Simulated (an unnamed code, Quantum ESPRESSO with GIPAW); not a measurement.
**KHF2: NMR parameters from first principles**

The task is to compute the NMR parameters of KHF2 site by site.

Method: DFT, PBEsol, plane-wave PAW (pslibrary 1.0.0 recipes), scalar-relativistic, GIPAW; a patched development version of the program, in Quantum ESPRESSO with GIPAW 8.0dev (patched build).

## 1. The starting structure

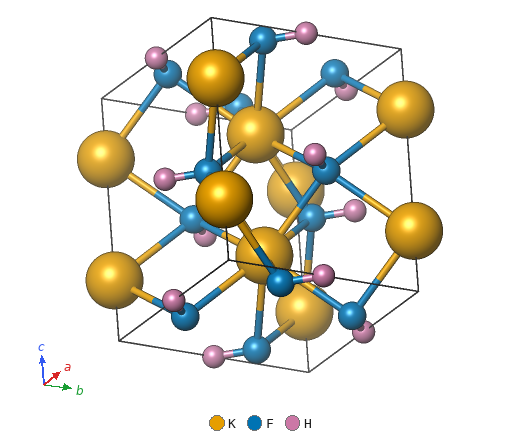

The starting structure, seen from a free direction (potassium orange, fluorine blue, hydrogen pink). This picture shows the conventional cell, with its axes. Some periodic images of atoms are drawn too.

Coordinates:

```cif
data_structure
_symmetry_space_group_name_H-M 'I4/mcm'
_symmetry_Int_Tables_number 140
_cell_length_a 5.6700
_cell_length_b 5.6700
_cell_length_c 6.8100
_cell_angle_alpha 90.000
_cell_angle_beta 90.000
_cell_angle_gamma 90.000
_cell_volume 218.93
loop_
_atom_site_label
_atom_site_type_symbol
_atom_site_symmetry_multiplicity
_atom_site_Wyckoff_symbol
_atom_site_fract_x
_atom_site_fract_y
_atom_site_fract_z
_atom_site_occupancy
K1 K 4 a 0.00000 0.00000 0.75000 1
F1 F 8 h 0.14316 0.35684 0.50000 1
H1 H 4 d 0.50000 0.00000 0.00000 1
```

The cell is an entry of the Crystallography Open Database; it need not be the form that is stable at ambient conditions.

This structure had its atoms relaxed beforehand (DFT, PBEsol, plane-wave PAW (pslibrary 1.0.0 recipes), Quantum ESPRESSO with GIPAW), starting from the database entry, since shieldings follow bond lengths closely.

## 2. Ground state

The shielding is a linear response of the occupied states, which this run provides. It is converged far beyond what an energy needs, since the response uses the wavefunctions themselves. No empty states are asked for: the response is solved without them. The mesh has a spacing of 0.40 Å⁻¹ at most. The PAW files were made with ld1.x from the pslibrary 1.0.0 recipes, with GIPAW reconstruction switched on (the recipe of F slightly mended, as the packaged one fails to give a sound file).

run_scf.py reads:

```python
from ase import Atoms
from ase.calculators.espresso import Espresso, EspressoProfile

atoms = Atoms(
    ['K', 'K', 'F', 'F', 'F', 'F', 'H', 'H'],
    cell=[
        [-2.83500000, 2.83500000, 3.40500000],
        [2.83500000, -2.83500000, 3.40500000],
        [2.83500000, 2.83500000, -3.40500000],
    ],
    scaled_positions=[
        [0.75000000, 0.75000000, 0.00000000],
        [0.25000000, 0.25000000, -0.00000000],
        [0.85683780, 0.64316220, 0.50000000],
        [0.35683780, 0.85683780, 0.21367560],
        [0.14316220, 0.35683780, 0.50000000],
        [0.64316220, 0.14316220, 0.78632440],
        [-0.00000000, 0.50000000, 0.50000000],
        [0.50000000, -0.00000000, 0.50000000],
    ],
    pbc=True,
)
atoms.calc = Espresso(
    profile=EspressoProfile(command='mpirun -np 4 pw.x -nk 4', pseudo_dir='./'),
    pseudopotentials={
        'K': 'K.pbesol-spn-kjpaw_psl.1.0.0-gipaw.UPF',
        'F': 'F.pbesol-n-kjpaw_psl.1.0.0-gipaw.UPF',
        'H': 'H.pbesol-kjpaw_psl.1.0.0-gipaw.UPF',
    },
    input_data={
        'control': {'calculation': 'scf', 'prefix': 'x', 'outdir': './tmp/'},
        'system': {'ecutwfc': 55, 'ecutrho': 330, 'nbnd': 24},
        'electrons': {'conv_thr': 1.0e-10, 'mixing_beta': 0.7, 'electron_maxstep': 100},
    },
    kpts=(4, 4, 4),
    koffset=(0, 0, 0),
)
print('energy', atoms.get_potential_energy(), 'eV')
```

ASE writes espresso.pwi from it and starts pw.x, whose log goes to espresso.pwo.

espresso.pwi reads:

```
&CONTROL
   calculation      = 'scf'
   outdir           = './tmp/'
   prefix           = 'x'
   pseudo_dir       = './'
/
&SYSTEM
   nbnd             = 24
   ecutwfc          = 55
   ecutrho          = 330
   ntyp             = 3
   nat              = 8
   ibrav            = 0
/
&ELECTRONS
   electron_maxstep = 100
   conv_thr         = 1e-10
   mixing_beta      = 0.7
/
&IONS
/
&CELL
/
&FCP
/
&RISM
/
ATOMIC_SPECIES
K 39.0983 K.pbesol-spn-kjpaw_psl.1.0.0-gipaw.UPF
F 18.998403163 F.pbesol-n-kjpaw_psl.1.0.0-gipaw.UPF
H 1.008 H.pbesol-kjpaw_psl.1.0.0-gipaw.UPF

K_POINTS automatic
4 4 4  0 0 0

CELL_PARAMETERS angstrom
-2.83500000000000 2.83500000000000 3.40500000000000
2.83500000000000 -2.83500000000000 3.40500000000000
2.83500000000000 2.83500000000000 -3.40500000000000

ATOMIC_POSITIONS angstrom
K 0.0000000000 -0.0000000000 5.1075000000  
K 0.0000000000 0.0000000000 1.7025000000  
F 0.8117296740 2.0232703260 3.4050000000  
F 2.0232703260 -0.8117296740 3.4050000000  
F 2.0232703260 0.8117296740 -0.0000000000  
F 0.8117296740 3.6467296740 -0.0000000000  
H 2.8350000000 0.0000000000 0.0000000000  
H 0.0000000000 2.8350000000 0.0000000000
```

Started as:

```console
$ python run_scf.py
```

Output:

```text
Warning: card &CELL ignored
Warning: card &FCP ignored
Warning: card &RISM ignored

     using ibrav=0 with symmetry is DISCOURAGED, use correct ibrav instead

     bravais-lattice index     =            0
     lattice parameter (alat)  =       9.9401  a.u.
     unit-cell volume          =     738.7200 (a.u.)^3
     number of atoms/cell      =            8
     number of atomic types    =            3
     number of electrons       =        48.00
     number of Kohn-Sham states=           24
     kinetic-energy cutoff     =      55.0000  Ry
     charge density cutoff     =     330.0000  Ry
     scf convergence threshold =      1.0E-10
     mixing beta               =       0.7000
     number of iterations used =            8  plain     mixing
     Exchange-correlation= SLA-PW-PSX-PSC
                           (   1   4  10   8   0   0   0)
[...]
K                 9.00    39.09830     K ( 1.00)
     F                 7.00    18.99840     F ( 1.00)
     H                 1.00     1.00800     H ( 1.00)

     16 Sym. Ops., with inversion, found ( 8 have fractional translation)
[...]
number of k points=    13
[...]
Dense  grid:    74781 G-vectors     FFT dimensions: (  60,  60,  60)

     Smooth grid:    40755 G-vectors     FFT dimensions: (  48,  48,  48)

     Check: negative core charge=   -0.000003

     Initial potential from superposition of free atoms

     starting charge      47.9628, renormalised to      48.0000
     Starting wfcs are   34 randomized atomic wfcs

     Self-consistent Calculation

     iteration #  1     ecut=    55.00 Ry     beta= 0.70
     Davidson diagonalization with overlap
     ethr =  1.00E-02,  avg # of iterations =  2.0

     total energy              =    -460.55088894 Ry
     estimated scf accuracy    <       0.61986431 Ry

     iteration #  2     ecut=    55.00 Ry     beta= 0.70
     Davidson diagonalization with overlap
     ethr =  1.29E-03,  avg # of iterations =  3.0

     total energy              =    -460.73514401 Ry
     estimated scf accuracy    <       0.58225927 Ry

     iteration #  3     ecut=    55.00 Ry     beta= 0.70
     Davidson diagonalization with overlap
     ethr =  1.21E-03,  avg # of iterations =  2.0

     total energy              =    -460.84373889 Ry
     estimated scf accuracy    <       0.00379597 Ry

[...]
total energy              =    -460.84634316 Ry
[...]
iteration # 11     ecut=    55.00 Ry     beta= 0.70
     Davidson diagonalization with overlap
     ethr =  4.44E-12,  avg # of iterations =  3.0

     total energy              =    -460.84634316 Ry
     estimated scf accuracy    <          3.7E-10 Ry

     iteration # 12     ecut=    55.00 Ry     beta= 0.70
     Davidson diagonalization with overlap
     ethr =  7.71E-13,  avg # of iterations =  2.2

     End of self-consistent calculation
     [one-electron energies left out]

!    total energy              =    -460.84634316 Ry
     total all-electron energy =     -3205.109250 Ry
     estimated scf accuracy    <          4.1E-11 Ry

     The total energy is the sum of the following terms:
     one-electron contribution =    -140.71348317 Ry
     hartree contribution      =      94.76785678 Ry
     xc contribution           =     -61.65860162 Ry
     ewald contribution        =    -202.56312427 Ry
     one-center paw contrib.   =    -150.67899089 Ry

     convergence has been achieved in  12 iterations
[...]
JOB DONE.
```

Elapsed: 37 s, on 4 MPI ranks of Arm Neoverse N1, shared host; peak memory 0.69 GiB.

It converged in 12 cycles to an estimated accuracy of 4e-11 Ry, on 13 irreducible k-points.

## 3. Magnetic response

A uniform field breaks periodicity, so gipaw.x applies it as a wave of small q and takes the limit. It solves for the first-order states, builds the induced current and gets the field at each nucleus by Biot–Savart; the PAW spheres add what the smooth waves miss near the nuclei. pawproj makes the reconstruction use the PAW data sets' own projectors.

nmr.in reads:

```
&inputgipaw
  job = 'nmr'
  prefix = 'x'
  tmp_dir = './tmp/'
  restart_mode = 'from_scratch'
  verbosity = 'low'
  q_gipaw = 0.01
  spline_ps = .true.
  conv_threshold = 1.0d-11
  use_nmr_macroscopic_shape = .false.
  pawproj(1) = .true.
  pawproj(2) = .true.
  pawproj(3) = .true.
/
```

Started as:

```console
$ mpirun -np 4 gipaw.x -in nmr.in > nmr.out
```

Output:

```text
[banner, memory and clock lines left out]
[a note of our patched build left out]

     Parallelizing q-star over 1 images

     IMPORTANT: XC functional enforced from input :
     Exchange-correlation= PBESOL
                           (   1   4  10   8   0   0   0)
     Any further DFT definition will be discarded
     Please, verify this is what you really want

     Check: negative core charge=   -0.000003
[...]
projs nearly linearly dependent: l=0  n1,n2= 1, 2  s=  0.99583929
[...]
projs nearly linearly dependent: l=0  n1,n2= 1, 2  s=  0.99970544
[...]
alpha_pv=     50.8535 eV

     spline_ps is .false., expect some extrapolation errors

     q-space interpolation up to    66.00 Rydberg

     GIPAW job: nmr
     NMR macroscopic correction: no
[...]
Computing the magnetic susceptibility     isolve=0    ethr=  0.1000E-10
     Starting from scratch
     k-point #    1 of    13      pool #  1    cpu time:       1.7
[...]
End of magnetic susceptibility calculation

     f-sum rule (1st term):
           -43.9671         -0.0000         -0.0000
            -0.0000        -43.9671         -0.0000
            -0.0000         -0.0000        -43.9266

     f-sum rule (2nd term):
            -1.6274         -0.0000         -0.0000
            -0.0000         -1.6274         -0.0000
            -0.0000         -0.0000         -1.6681

     f-sum rule (should be   -45.5825):
           -45.5945         -0.0000         -0.0000
            -0.0000        -45.5945         -0.0000
            -0.0000         -0.0000        -45.5947

[... susceptibilities left out ...]
     Contributions to the NMR chemical shifts: -------------------------------

     Macroscopic shape contribution in ppm:                    0.00
             0.0000          0.0000          0.0000
             0.0000          0.0000          0.0000
             0.0000          0.0000          0.0000

     Core contribution in ppm:

     Atom  1  K   pos: (  0.000000 -0.000000  0.970992)  core sigma:        1192.38
     Atom  2  K   pos: (  0.000000  0.000000  0.323664)  core sigma:        1192.38
     Atom  3  F   pos: (  0.154319  0.384646  0.647328)  core sigma:         305.83
     Atom  4  F   pos: (  0.384646 -0.154319  0.647328)  core sigma:         305.83
     Atom  5  F   pos: (  0.384646  0.154319 -0.000000)  core sigma:         305.83
     Atom  6  F   pos: (  0.154319  0.693284 -0.000000)  core sigma:         305.83
     Atom  7  H   pos: (  0.538965  0.000000  0.000000)  core sigma:           0.00
     Atom  8  H   pos: (  0.000000  0.538965  0.000000)  core sigma:           0.00

     Bare contribution in ppm:

     Atom  1  K   pos: (  0.000000 -0.000000  0.970992)  bare sigma:         121.47
[...]
Atom  2  K   pos: (  0.000000  0.000000  0.323664)  bare sigma:         121.47
[...]
Atom  3  F   pos: (  0.154319  0.384646  0.647328)  bare sigma:          92.44
[...]
Atom  4  F   pos: (  0.384646 -0.154319  0.647328)  bare sigma:          92.44
[...]
Atom  5  F   pos: (  0.384646  0.154319 -0.000000)  bare sigma:          92.44
[...]
Atom  6  F   pos: (  0.154319  0.693284 -0.000000)  bare sigma:          92.44
[...]
Atom  7  H   pos: (  0.538965  0.000000  0.000000)  bare sigma:           5.27
[...]
Atom  8  H   pos: (  0.000000  0.538965  0.000000)  bare sigma:           5.27
[...]
Diamagnetic contribution in ppm:

     Atom  1  K   pos: (  0.000000 -0.000000  0.970992)  dia sigma:          -3.51
[...]
Atom  2  K   pos: (  0.000000  0.000000  0.323664)  dia sigma:          -3.51
[...]
Atom  3  F   pos: (  0.154319  0.384646  0.647328)  dia sigma:          43.15
[...]
Atom  4  F   pos: (  0.384646 -0.154319  0.647328)  dia sigma:          43.15
[...]
Atom  5  F   pos: (  0.384646  0.154319 -0.000000)  dia sigma:          43.15
[...]
Atom  6  F   pos: (  0.154319  0.693284 -0.000000)  dia sigma:          43.15
[...]
Atom  7  H   pos: (  0.538965  0.000000  0.000000)  dia sigma:           0.71
[...]
Atom  8  H   pos: (  0.000000  0.538965  0.000000)  dia sigma:           0.71
[...]
Paramagnetic contribution in ppm:

     Atom  1  K   pos: (  0.000000 -0.000000  0.970992)  para sigma:        -214.17
[...]
Atom  2  K   pos: (  0.000000  0.000000  0.323664)  para sigma:        -214.17
[...]
Atom  3  F   pos: (  0.154319  0.384646  0.647328)  para sigma:         170.35
[...]
Atom  4  F   pos: (  0.384646 -0.154319  0.647328)  para sigma:         170.35
[...]
Atom  5  F   pos: (  0.384646  0.154319 -0.000000)  para sigma:         170.35
[...]
Atom  6  F   pos: (  0.154319  0.693284 -0.000000)  para sigma:         170.35
[...]
Atom  7  H   pos: (  0.538965  0.000000  0.000000)  para sigma:           0.00
[...]
Atom  8  H   pos: (  0.000000  0.538965  0.000000)  para sigma:           0.00
[...]
Paramagnetic US occ-occ contribution in ppm:

     Atom  1  K   pos: (  0.000000 -0.000000  0.970992)  para_oo sigma:          -1.05
[...]
Atom  2  K   pos: (  0.000000  0.000000  0.323664)  para_oo sigma:          -1.05
[...]
Atom  3  F   pos: (  0.154319  0.384646  0.647328)  para_oo sigma:          -0.58
[...]
Atom  4  F   pos: (  0.384646 -0.154319  0.647328)  para_oo sigma:          -0.58
[...]
Atom  5  F   pos: (  0.384646  0.154319 -0.000000)  para_oo sigma:          -0.58
[...]
Atom  6  F   pos: (  0.154319  0.693284 -0.000000)  para_oo sigma:          -0.58
[...]
Atom  7  H   pos: (  0.538965  0.000000  0.000000)  para_oo sigma:           0.00
[...]
Atom  8  H   pos: (  0.000000  0.538965  0.000000)  para_oo sigma:           0.00
[...]
Paramagnetic US L_R Q_R contribution in ppm:

     Atom  1  K   pos: (  0.000000 -0.000000  0.970992)  para_lq sigma:         102.13
[...]
Atom  2  K   pos: (  0.000000  0.000000  0.323664)  para_lq sigma:         102.13
[...]
Atom  3  F   pos: (  0.154319  0.384646  0.647328)  para_lq sigma:        -307.94
[...]
Atom  4  F   pos: (  0.384646 -0.154319  0.647328)  para_lq sigma:        -307.94
[...]
Atom  5  F   pos: (  0.384646  0.154319 -0.000000)  para_lq sigma:        -307.94
[...]
Atom  6  F   pos: (  0.154319  0.693284 -0.000000)  para_lq sigma:        -307.94
[...]
Atom  7  H   pos: (  0.538965  0.000000  0.000000)  para_lq sigma:           0.00
[...]
Atom  8  H   pos: (  0.000000  0.538965  0.000000)  para_lq sigma:           0.00
[...]
Total NMR chemical shifts in ppm: ---------------------------------------
     (adopting the Simpson convention for anisotropy and asymmetry)-----------

     Atom  1  K   pos: (  0.000000 -0.000000  0.970992)  Total sigma:        1197.25
          1191.8699          0.0000          0.0000
             0.0000       1191.8699          0.0000
             0.0000          0.0000       1208.0187

     K       1    anisotropy:     16.15    eta:    0.0000
[...]
Atom  2  K   pos: (  0.000000  0.000000  0.323664)  Total sigma:        1197.25
[... its tensor is left out ...]
     Atom  3  F   pos: (  0.154319  0.384646  0.647328)  Total sigma:         303.25
           319.9149        -37.1210          0.0000
           -37.1210        319.9149         -0.0000
             0.0000         -0.0000        269.9229

     F       3    anisotropy:     80.68    eta:    0.2393
[...]
Atom  4  F   pos: (  0.384646 -0.154319  0.647328)  Total sigma:         303.25
[... its tensor is left out ...]
     Atom  5  F   pos: (  0.384646  0.154319 -0.000000)  Total sigma:         303.25
[... its tensor is left out ...]
     Atom  6  F   pos: (  0.154319  0.693284 -0.000000)  Total sigma:         303.25
[... its tensor is left out ...]
     Atom  7  H   pos: (  0.538965  0.000000  0.000000)  Total sigma:           5.98
            14.1260        -22.5328         -0.0000
           -22.5328         14.1260          0.0000
            -0.0000          0.0000        -10.3066

     H       7    anisotropy:     46.02    eta:    0.0619
[...]
Atom  8  H   pos: (  0.000000  0.538965  0.000000)  Total sigma:           5.98
[... its tensor is left out ...]
```

It took 4.1 min on 4 MPI ranks; peak memory 0.43 GiB; 17 min of CPU time.

The f-sum rule is met to 0.012 of 45.6 (0.03 %). Converged shieldings require that this miss be small, but a small miss does not prove them.

From the symmetric part of each tensor, with principal values σ11 ≤ σ22 ≤ σ33: σ_iso is their mean, the span is σ33 − σ11 and the skew 3(σ_iso − σ22)/span. (gipaw.x prints an anisotropy in another convention.)

```
site  atom no.  atoms in cell  σ_iso (ppm)  span (ppm)  skew
   K         1              2       1197.3        16.2  1.00
   F         3              4        303.3        87.1  0.70
   H         7              2         5.98       46.97  0.92
```

The macroscopic shape term is switched off. For a spherical sample the valence susceptibility of this run would add about 8 ppm to every site, a rough estimate, since the susceptibility converges slowly and lacks part of the PAW terms. Differences within the crystal don't depend on it, but shieldings of different compounds can't be compared to better than a few ppm without it.

An axis of order three or more runs through K, so two principal values coincide and the skew is ±1. In this run the largest span is that of F (site symmetry m2m), with principal values 269.9, 282.8 and 357.0 ppm. On F the most shielded direction lies along its short bond to H: a field along the bond can't mix the bonding orbital with those across it, so the paramagnetic term is smallest there.

(Part 1 of 2 ends here.)

[Banner, clock, file and message-heading lines were taken out of the pw.x and gipaw.x logs.]

[Logs are printed without paths, hosts, clocks, repeated set-up lines and the standing remarks that a program may print on its own settings, such as how far it seeks lower states.]

[Hosts, paths, dates, database ids (printed as entryN), source tags and the programs' standing remarks are cut or masked in the printed files.]

[Where no reference line passes its bar on scatter, no shift is given, so a measured shift of this compound may stand uncompared.]
